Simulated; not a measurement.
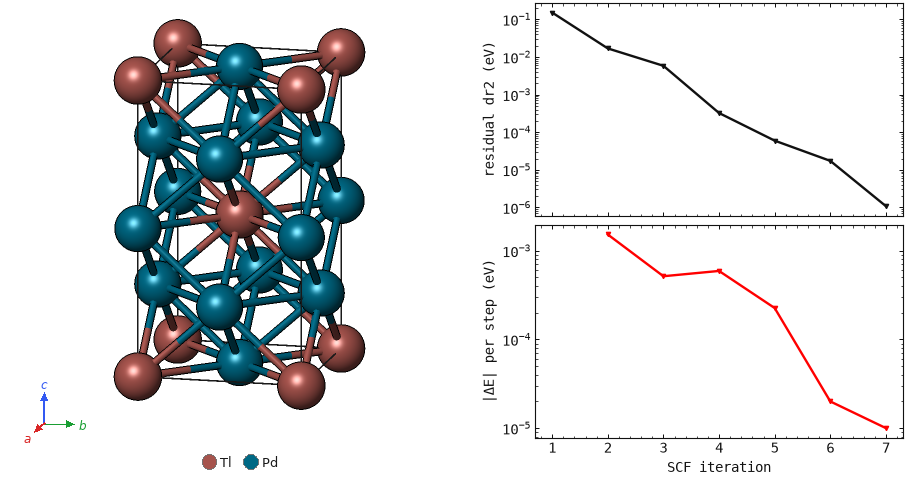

Beside the plot: the structure in its conventional cell.

The plot shows the SCF iterations of a calculation: density residual dr2, step-to-step change of the Harris–Foulkes energy. The starting density is a sum of atomic densities corrected by a trained network.

TlPd3 (4 atoms in the cell), run with an electronic-structure code.

```
crystal:
  lattice:
    - [-2.0730005252, 2.0730005252, 3.7485009497]
    - [2.0730005252, -2.0730005252, 3.7485009497]
    - [2.0730005252, 2.0730005252, -3.7485009497]
  atoms:
    - { symbol: Tl, position: [0.0, 0.0, 0.0] }
    - { symbol: Pd, position: [0.75, 0.25, 0.5] }
    - { symbol: Pd, position: [0.25, 0.75, 0.5] }
    - { symbol: Pd, position: [0.5, 0.5, 0.0] }
  symmetry: { detect: false }
basis:
  ecutwfc: 500
  ecutrho_ratio: 4
kpoints:
  mp_grid: { grid: [12, 12, 12] }
hamiltonian:
  xc: r2scan
scf:
  occupations: { method: gaussian, width: 0.05 }
output:
  forces: true
  stress: true
```

Run as:
```bash
dft run input.yaml --threads 4 --pin off --max-ram 9216MiB --backend cpu --events-out ev --progress --plain --runs-dir out
```

Question: Was self-consistency reached?

Answer: It was still iterating, at step 7, when the time limit ended it. The residual is still falling at the last step (down to 1.1 × 10⁻⁶). From the first spectrum the program read the system as a metal and chose the Kerker preconditioner.

Timing: the run behind this (4 atoms in its input) was stopped at its time limit after 1.7 min of wall time on 4 threads of Arm Neoverse V1, with a peak memory of 1.9 GiB. The host was shared, and the program was a development build.
